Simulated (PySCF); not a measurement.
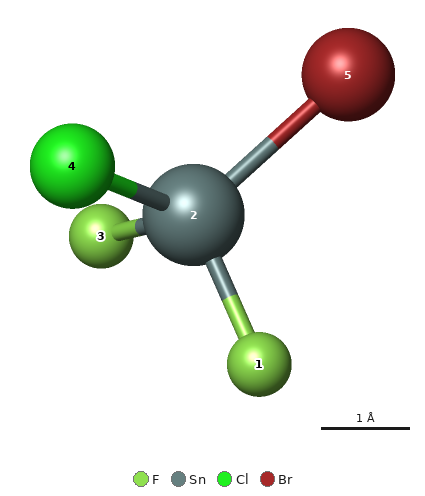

The structure (ball-and-stick view, seen at a tilt; atoms are numbered from 1 in the order of the input). Sticks mark near contacts.

# SnBrClF$_{2}$: property calculation

System: SnBrClF$_{2}$, SMILES [F][Sn]([F])([Cl])[Br].
Method: B3LYP/def2-SVP, RKS, core potentials def2-svp (PySCF 2.14.0).

The geometry comes from this level: PBE0-D4/def2-TZVP.

Input (job.py)
```python
from pyscf import gto, dft

system = gto.Mole()
system.atom = '''
F     -0.123777    -0.636838     3.553441
Sn     0.056692    -0.096943     0.029480
F      2.871628    -2.007834    -1.051066
Cl    -3.480687    -1.729288    -1.785791
Br     0.770252     4.331630    -0.824676
'''
system.ecp = {'Sn': 'def2-svp'}
system.unit = 'bohr'
system.spin = 0
system.verbose = 4
system.basis = 'def2-svp'
system.max_memory = 1860
system.build()

calc0 = dft.RKS(system)
calc0.xc = 'b3lyp'
calc0.grids.level = 0
calc0.conv_tol = 1e-10
calc0.kernel()
if not calc0.converged:
    calc0 = calc0.newton().run(calc0.mo_coeff, calc0.mo_occ)

e_tot = calc0.e_tot
print('E = %.10f Eh' % e_tot)
calc0.analyze()
quad = calc0.quad_moment()
```

Run as:
```bash
OMP_NUM_THREADS=1 python job.py
```

The program's output
```
PySCF version 2.14.0

[INPUT] num. atoms = 5
[INPUT] num. electrons = 92
[INPUT] charge = 0
[INPUT] spin (= nelec alpha-beta = 2S) = 0
[INPUT] symmetry False subgroup None
[INPUT] Mole.unit = bohr
[INPUT] Symbol           X                Y                Z      unit          X                Y                Z       unit  Magmom
[INPUT]  1 F     -0.065499967636  -0.337000156648   1.880399997549 AA   -0.123777000000  -0.636838000000   3.553441000000 Bohr   0.0
[INPUT]  2 Sn     0.030000114441  -0.051300026358   0.015600144178 AA    0.056692000000  -0.096943000000   0.029480000000 Bohr   0.0
[INPUT]  3 F      1.519600095840  -1.062499996110  -0.556200174373 AA    2.871628000000  -2.007834000000  -1.051066000000 Bohr   0.0
[INPUT]  4 Cl    -1.841900238746  -0.915099800717  -0.944999900666 AA   -3.480687000000  -1.729288000000  -1.785791000000 Bohr   0.0
[INPUT]  5 Br     0.407599805066   2.292199882137  -0.436399745593 AA    0.770252000000   4.331630000000  -0.824676000000 Bohr   0.0

nuclear repulsion = 602.673250185787
number of shells = 42
number of NR pGTOs = 219
number of NR cGTOs = 104
basis = def2-svp
ecp = {'Sn': 'def2-svp'}

******** <class 'pyscf.dft.rks.RKS'> ********
method = RKS
initial guess = minao
damping factor = 0
level_shift factor = 0
DIIS = <class 'pyscf.scf.diis.CDIIS'>
diis_start_cycle = 1
diis_space = 8
diis_damp = 0
SCF conv_tol = 1e-10
SCF conv_tol_grad = None
SCF max_cycles = 50
direct_scf = True
direct_scf_tol = 1e-13
XC library pyscf.dft.libxc version 7.0.0
    S. Lehtola, C. Steigemann, M. J.T. Oliveira, and M. A.L. Marques.,  SoftwareX 7, 1–5 (2018)
XC functionals = b3lyp
    P. J. Stephens, F. J. Devlin, C. F. Chabalowski, and M. J. Frisch.,  J. Phys. Chem. 98, 11623 (1994)
radial grids:
    Treutler-Ahlrichs [JCP 102, 346 (1995); DOI:10.1063/1.469408] (M4) radial grids

becke partition: Becke, JCP 88, 2547 (1988); DOI:10.1063/1.454033
pruning grids: <function nwchem_prune>
grids dens level: 0
symmetrized grids: False
atomic radii adjust function: <function treutler_atomic_radii_adjust>
small_rho_cutoff = 0
Set gradient conv threshold to 1e-05
Initial guess from minao.
tot grids = 9080
init E= -3424.18176031875
  HOMO = -0.674973665445667  LUMO = -0.651529079588833  gap/eV = 0.63796
cycle= 1 E= -3445.28005488358  delta_E= -21.1  |g|= 3.22  |ddm|= 7.88
  HOMO = 0.129447799403804  LUMO = 0.130472019692358  gap/eV = 0.02787
cycle= 2 E= -3427.23205943832  delta_E=   18  |g|= 9.42  |ddm|= 16.1
  HOMO = -0.325159627212243  LUMO = 0.0128770219311463  gap/eV = 9.19845
cycle= 3 E= -3447.12153031757  delta_E= -19.9  |g|= 1.76  |ddm|= 14.3
  HOMO = -0.258891741663608  LUMO = -0.125338448625975  gap/eV = 3.63417
cycle= 4 E= -3447.489314773  delta_E= -0.368  |g|=  1.5  |ddm|=  2.9
  HOMO = -0.335030866584205  LUMO = -0.130118733255713  gap/eV = 5.57594
cycle= 5 E= -3447.89332594859  delta_E= -0.404  |g|= 0.149  |ddm|= 1.29
  HOMO = -0.322599361472916  LUMO = -0.127110637748871  gap/eV = 5.31952
cycle= 6 E= -3447.89561874449  delta_E= -0.00229  |g|= 0.108  |ddm|= 0.343
  HOMO = -0.337809325435843  LUMO = -0.127333142532486  gap/eV = 5.72735
cycle= 7 E= -3447.89916060927  delta_E= -0.00354  |g|= 0.0203  |ddm|= 0.172
  HOMO = -0.337963492051052  LUMO = -0.126582661026923  gap/eV = 5.75197
cycle= 8 E= -3447.89922652056  delta_E= -6.59e-05  |g|= 0.00304  |ddm|= 0.0206
  HOMO = -0.338173423074133  LUMO = -0.12618012577294  gap/eV = 5.76863
cycle= 9 E= -3447.89922863215  delta_E= -2.11e-06  |g|= 0.000786  |ddm|= 0.00464
  HOMO = -0.338114916382431  LUMO = -0.126193614884166  gap/eV = 5.76667
cycle= 10 E= -3447.8992287439  delta_E= -1.12e-07  |g|= 0.000556  |ddm|= 0.00109
  HOMO = -0.338115610525991  LUMO = -0.126202299946961  gap/eV = 5.76645
cycle= 11 E= -3447.8992287963  delta_E= -5.24e-08  |g|= 0.000123  |ddm|= 0.000483
  HOMO = -0.338120239972132  LUMO = -0.126206248168231  gap/eV = 5.76647
cycle= 12 E= -3447.89922879933  delta_E= -3.03e-09  |g|= 2.65e-05  |ddm|= 0.000135
  HOMO = -0.338120137270915  LUMO = -0.126204700436595  gap/eV = 5.76651
cycle= 13 E= -3447.89922879953  delta_E= -1.99e-10  |g|= 6.29e-06  |ddm|= 3.67e-05
  HOMO = -0.338119604335405  LUMO = -0.126204482227557  gap/eV = 5.76650
cycle= 14 E= -3447.89922879954  delta_E= -1.18e-11  |g|= 1.05e-06  |ddm|= 9.23e-06
  HOMO = -0.338119968829012  LUMO = -0.126204494941341  gap/eV = 5.76651
```

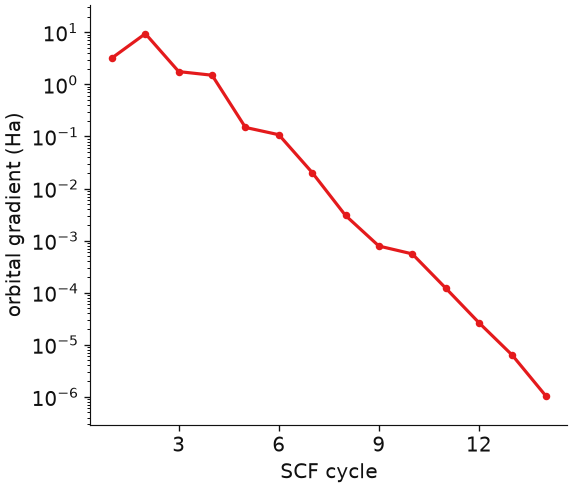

Convergence of the self-consistent field: orbital gradient against the SCF cycle. The residual comes down, with one marked jump up, by a factor of about 3, at step 2.

```
Extra cycle  E= -3447.89922879954  delta_E= 1.82e-12  |g|= 1.29e-06  |ddm|= 3.3e-06
converged SCF energy = -3447.89922879954
E = -3447.8992287995 Eh
**** SCF Summaries ****
Total Energy =                       -3447.899228799539742
Nuclear Repulsion Energy =             602.673250185786856
One-electron Energy =                -6073.817469806001100
Two-electron Energy =                 2023.244990820674502
Two-electron Coulomb Energy =         2182.037979684411766
DFT Exchange-Correlation Energy =     -158.792988863737349
HOMO-LUMO gap [eV] =                     5.766513763568645
**** MO energy ****
MO #1   energy= -482.831826271121  occ= 2
MO #2   energy= -101.514607855741  occ= 2
MO #3   energy= -62.5124991908705  occ= 2
MO #4   energy= -56.3451650775067  occ= 2
MO #5   energy= -56.3421908609378  occ= 2
MO #6   energy= -56.3421727104737  occ= 2
MO #7   energy= -24.6780402420885  occ= 2
MO #8   energy= -24.6777379296966  occ= 2
MO #9   energy= -9.48893575667607  occ= 2
MO #10  energy= -8.7315315684088   occ= 2
MO #11  energy= -7.25975690672572  occ= 2
MO #12  energy= -7.25159567679295  occ= 2
MO #13  energy= -7.2515676742356   occ= 2
MO #14  energy= -6.56410937740662  occ= 2
MO #15  energy= -6.55289700320395  occ= 2
MO #16  energy= -6.55283942785089  occ= 2
MO #17  energy= -5.198939618729    occ= 2
MO #18  energy= -3.54222688260074  occ= 2
MO #19  energy= -3.54077762076436  occ= 2
MO #20  energy= -3.54003575188937  occ= 2
MO #21  energy= -2.6790304384894   occ= 2
MO #22  energy= -2.67523967109968  occ= 2
MO #23  energy= -2.67514890022422  occ= 2
MO #24  energy= -2.66674300183237  occ= 2
MO #25  energy= -2.66671881602162  occ= 2
MO #26  energy= -1.18854631160989  occ= 2
MO #27  energy= -1.17499101415551  occ= 2
MO #28  energy= -1.13036902978472  occ= 2
MO #29  energy= -1.12313085852933  occ= 2
MO #30  energy= -1.12238615345236  occ= 2
MO #31  energy= -1.09853381683957  occ= 2
MO #32  energy= -1.06930237043724  occ= 2
MO #33  energy= -0.846274901854923 occ= 2
MO #34  energy= -0.809142480882264 occ= 2
MO #35  energy= -0.555854463884266 occ= 2
MO #36  energy= -0.45663262527878  occ= 2
MO #37  energy= -0.448504790342824 occ= 2
MO #38  energy= -0.444673266976597 occ= 2
MO #39  energy= -0.412898073880239 occ= 2
MO #40  energy= -0.409159348492272 occ= 2
MO #41  energy= -0.408120682204891 occ= 2
MO #42  energy= -0.388516630739472 occ= 2
MO #43  energy= -0.359598456891717 occ= 2
MO #44  energy= -0.359522385697001 occ= 2
MO #45  energy= -0.339733194259805 occ= 2
MO #46  energy= -0.338119968829012 occ= 2
MO #47  energy= -0.126204494941341 occ= 0
MO #48  energy= -0.00575469092385025 occ= 0
MO #49  energy= 0.00562397282699198 occ= 0
MO #50  energy= 0.0244743196927674 occ= 0
MO #51  energy= 0.110524112389797  occ= 0
MO #52  energy= 0.168360442849826  occ= 0
MO #53  energy= 0.218788088389158  occ= 0
MO #54  energy= 0.228439639462401  occ= 0
MO #55  energy= 0.291416373556179  occ= 0
MO #56  energy= 0.316864203029828  occ= 0
MO #57  energy= 0.350628055966891  occ= 0
MO #58  energy= 0.4072053001992    occ= 0
MO #59  energy= 0.441264595843723  occ= 0
MO #60  energy= 0.445215823536587  occ= 0
MO #61  energy= 0.514182646778382  occ= 0
MO #62  energy= 0.53194841507469   occ= 0
MO #63  energy= 0.546680697911242  occ= 0
MO #64  energy= 0.569034537960637  occ= 0
MO #65  energy= 0.590329996650465  occ= 0
MO #66  energy= 0.636301529987571  occ= 0
MO #67  energy= 0.668858240655451  occ= 0
MO #68  energy= 0.670876775337629  occ= 0
MO #69  energy= 0.7543498869973    occ= 0
MO #70  energy= 0.767978735378099  occ= 0
MO #71  energy= 0.778945735853756  occ= 0
MO #72  energy= 0.795903975105035  occ= 0
MO #73  energy= 0.845172631247042  occ= 0
MO #74  energy= 0.921735418152107  occ= 0
MO #75  energy= 0.9420304496924    occ= 0
MO #76  energy= 0.989747044081282  occ= 0
MO #77  energy= 1.16319963835952   occ= 0
MO #78  energy= 1.18251648610711   occ= 0
MO #79  energy= 1.22917350921849   occ= 0
MO #80  energy= 1.24435944057902   occ= 0
MO #81  energy= 1.25769308798898   occ= 0
MO #82  energy= 1.33023146940733   occ= 0
MO #83  energy= 1.36166989352749   occ= 0
MO #84  energy= 1.65849208069309   occ= 0
MO #85  energy= 1.68717423541502   occ= 0
MO #86  energy= 3.04201928446547   occ= 0
MO #87  energy= 3.06188238118333   occ= 0
MO #88  energy= 3.06493640125035   occ= 0
MO #89  energy= 3.0732248403491    occ= 0
MO #90  energy= 3.07861328870082   occ= 0
MO #91  energy= 3.09737595484305   occ= 0
MO #92  energy= 3.09848020789444   occ= 0
MO #93  energy= 3.13174877360674   occ= 0
MO #94  energy= 3.19128042183458   occ= 0
MO #95  energy= 3.19749161692195   occ= 0
MO #96  energy= 3.3722196890914    occ= 0
MO #97  energy= 3.37629935919409   occ= 0
MO #98  energy= 3.42383321896344   occ= 0
MO #99  energy= 3.42799910233458   occ= 0
MO #100 energy= 3.57730294185732   occ= 0
MO #101 energy= 15.1496862316605   occ= 0
MO #102 energy= 15.1907354877683   occ= 0
MO #103 energy= 15.2778518632282   occ= 0
MO #104 energy= 51.7207902496989   occ= 0
 ** Mulliken pop on meta-lowdin orthogonal AOs  **
 ** Mulliken pop  **
pop of  0 F 1s            1.99994
pop of  0 F 2s            1.96906
pop of  0 F 3s            0.01964
pop of  0 F 2px           1.96294
pop of  0 F 2py           1.95848
pop of  0 F 2pz           1.77698
pop of  0 F 3px           0.01317
pop of  0 F 3py           0.01402
pop of  0 F 3pz           0.02684
pop of  0 F 3dxy          0.00009
pop of  0 F 3dyz          0.00237
pop of  0 F 3dz^2         0.00338
pop of  0 F 3dxz          0.00220
pop of  0 F 3dx2-y2       0.00017
pop of  1 Sn 4s           1.79128
pop of  1 Sn 5s           0.98180
pop of  1 Sn 6s           0.11908
pop of  1 Sn 7s           0.13178
pop of  1 Sn 4px          0.03386
pop of  1 Sn 4py          0.39442
pop of  1 Sn 4pz          0.39434
pop of  1 Sn 5px          1.83580
pop of  1 Sn 5py          1.60730
pop of  1 Sn 5pz          1.60707
pop of  1 Sn 6px          0.14909
pop of  1 Sn 6py          0.10319
pop of  1 Sn 6pz          0.11941
pop of  1 Sn 7px          0.11999
pop of  1 Sn 7py          0.02915
pop of  1 Sn 7pz          0.03373
pop of  1 Sn 4dxy         1.80610
pop of  1 Sn 4dyz         1.82924
pop of  1 Sn 4dz^2        1.81467
pop of  1 Sn 4dxz         1.81959
pop of  1 Sn 4dx2-y2      1.99917
pop of  1 Sn 5dxy         0.17356
pop of  1 Sn 5dyz         0.12856
pop of  1 Sn 5dz^2        0.16026
pop of  1 Sn 5dxz         0.14888
pop of  1 Sn 5dx2-y2      0.01433
pop of  2 F 1s            1.99995
pop of  2 F 2s            1.97251
pop of  2 F 3s            0.01356
pop of  2 F 2px           1.84877
pop of  2 F 2py           1.91065
pop of  2 F 2pz           1.94757
pop of  2 F 3px           0.00973
pop of  2 F 3py           0.01310
pop of  2 F 3pz           0.01100
pop of  2 F 3dxy          0.00188
pop of  2 F 3dyz          0.00087
pop of  2 F 3dz^2         0.00106
pop of  2 F 3dxz          0.00133
pop of  2 F 3dx2-y2       0.00181
pop of  3 Cl 1s           2.00000
pop of  3 Cl 2s           1.99981
pop of  3 Cl 3s           1.97438
pop of  3 Cl 4s           0.00963
pop of  3 Cl 2px          1.99990
pop of  3 Cl 2py          1.99993
pop of  3 Cl 2pz          1.99993
pop of  3 Cl 3px          1.74597
pop of  3 Cl 3py          1.91838
pop of  3 Cl 3pz          1.90906
pop of  3 Cl 4px          0.00567
pop of  3 Cl 4py          0.00497
pop of  3 Cl 4pz          0.00516
pop of  3 Cl 3dxy         0.00802
pop of  3 Cl 3dyz         0.00293
pop of  3 Cl 3dz^2        0.00420
pop of  3 Cl 3dxz         0.00665
pop of  3 Cl 3dx2-y2      0.00580
pop of  4 Br 1s           2.00000
pop of  4 Br 2s           1.99991
pop of  4 Br 3s           1.99906
pop of  4 Br 4s           1.98056
pop of  4 Br 5s           0.01052
pop of  4 Br 2px          1.99999
pop of  4 Br 2py          1.99999
pop of  4 Br 2pz          1.99999
pop of  4 Br 3px          1.99984
pop of  4 Br 3py          1.99970
pop of  4 Br 3pz          1.99984
pop of  4 Br 4px          1.96410
pop of  4 Br 4py          1.59914
pop of  4 Br 4pz          1.95705
pop of  4 Br 5px          0.00188
pop of  4 Br 5py          0.00453
pop of  4 Br 5pz          0.00583
pop of  4 Br 3dxy         1.99991
pop of  4 Br 3dyz         1.99991
pop of  4 Br 3dz^2        1.99992
pop of  4 Br 3dxz         1.99994
pop of  4 Br 3dx2-y2      1.99990
pop of  4 Br 4dxy         0.00819
pop of  4 Br 4dyz         0.01431
pop of  4 Br 4dz^2        0.00725
pop of  4 Br 4dxz         0.00102
pop of  4 Br 4dx2-y2      0.01660
pop of  4 Br 5dxy         0.00030
pop of  4 Br 5dyz         0.00093
pop of  4 Br 5dz^2        0.00030
pop of  4 Br 5dxz         0.00009
pop of  4 Br 5dx2-y2      0.00040
 ** Mulliken atomic charges  **
charge of    0F =     -0.74927
charge of    1Sn =      2.65436
charge of    2F =     -0.73377
charge of    3Cl =     -0.60040
charge of    4Br =     -0.57092
Dipole moment(X, Y, Z, Debye): -0.78545,  1.35749, -0.91829
Traceless quadrupole moment (Debye*A):
```

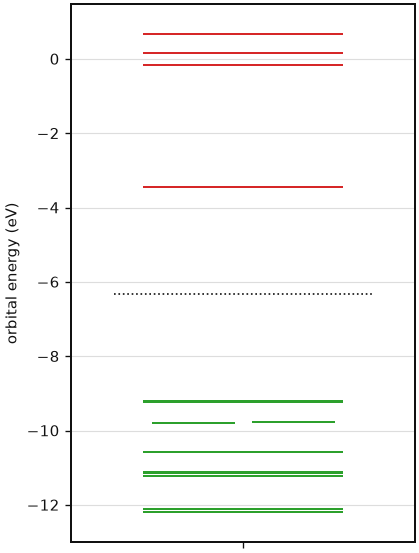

Orbital energies near the frontier; the dotted line parts filled from empty levels, and levels within 0.02 eV of each other stand side by side. Highest filled −9.20 eV, lowest empty −3.43 eV, 5.77 eV apart.

Key numbers

- outcome: converged
- total energy: −3447.899229 hartree
- basis functions: 104
- HOMO: −9.20 eV
- LUMO: −3.43 eV
- dipole moment: 1.82 D
- hardware: 1 thread of Arm Neoverse V1, 24 GiB of memory available, shared host
- wall time: 4.8 s
- peak memory: 0.27 GiB
